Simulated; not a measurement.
# Electron bands of MoS₂, by element

A single layer of MoS₂ with a hexagonal cell, 3.1 Å from its lowest to its highest nuclei, a = 3.120 Å in the plane. Calculated with the LDA functional and spin–orbit coupling (a plane-wave cutoff of 420 eV and 12 × 12 × 1 k-points). The size of the dots shows how much of each state lies on each element, as shares of the weight projected on atoms.

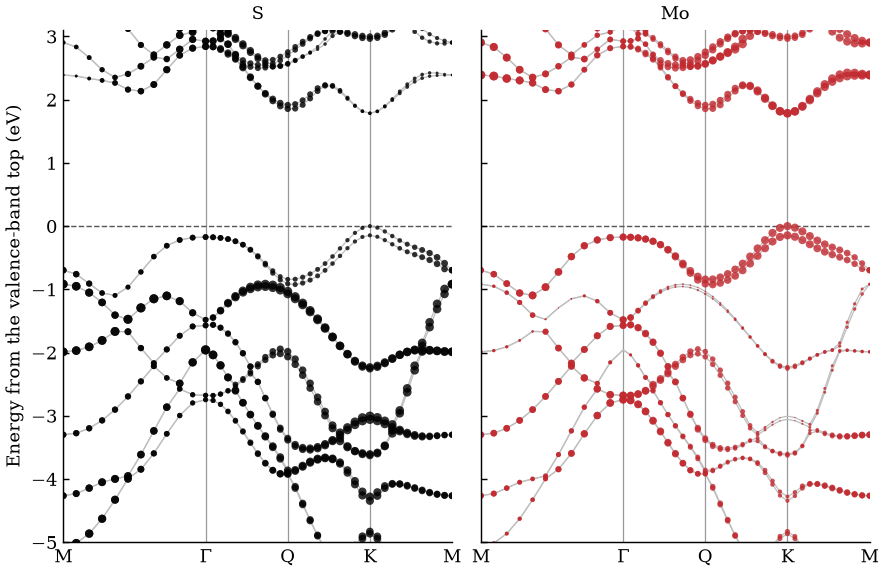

At the valence-band top, at K, 80 % of the weight lies on Mo and 20 % on S. At the conduction-band bottom, at K, 85 % of the weight lies on Mo and 15 % on S. Both band edges lie at K on this path. The smallest gap on the path, 1.78 eV, is a vertical one to within 0.01 eV. Gaps from LDA tend to fall short of measured ones, often by a third or more.

Measured cost: 20 s on 4 threads of Arm Neoverse V2, shared host (SCF, fields at the nuclei and bands, LDA, spin-orbit, MoS2, 3 atoms, k-mesh 12×12×1, cutoff 420 eV).
